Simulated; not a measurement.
# ZnS: vibrational heat capacity

ZnS, cubic, space group F4̄3m (No. 216); a = 5.444 Å. The phonons behind the curve were computed with PBE by density-functional perturbation theory on 4 × 4 × 4 wavevectors (a plane-wave cutoff of 420 eV and 12 × 12 × 12 k-points), at the computed lattice constants.

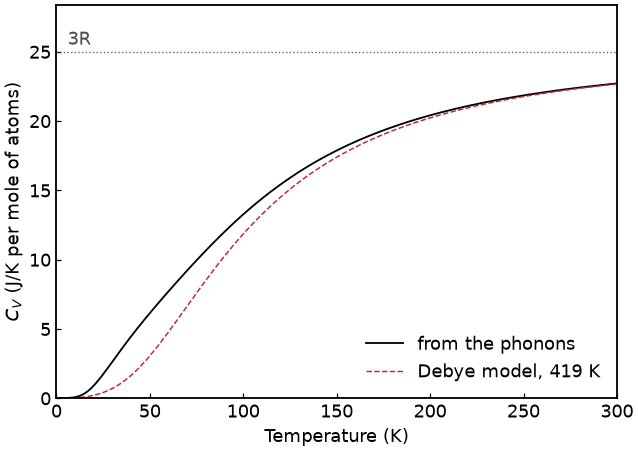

At 300 K the heat capacity is 22.7 J/K per mole of atoms, 91 % of the classical 3R = 24.9. Half of 3R is reached at 94 K and 90 % at 282 K. The highest phonon frequency is 327 cm⁻¹, which corresponds to 470 K: far below that temperature the stiffest modes are hardly excited. The dashed line is a Debye model with 419 K, taken from the second moment of the spectrum. It departs most near 51 K, where it is 3.1 J/K lower than the sum over the computed modes. The calculation is harmonic and at constant volume, so a measured heat capacity at constant pressure lies somewhat higher at high temperature.

Measured cost: 3.1 min on 4 threads of Arm Neoverse V2, shared host (DFPT phonons, PBE, ZnS, 2 atoms, k-mesh 12×12×12, cutoff 420 eV, q-mesh 4×4×4).
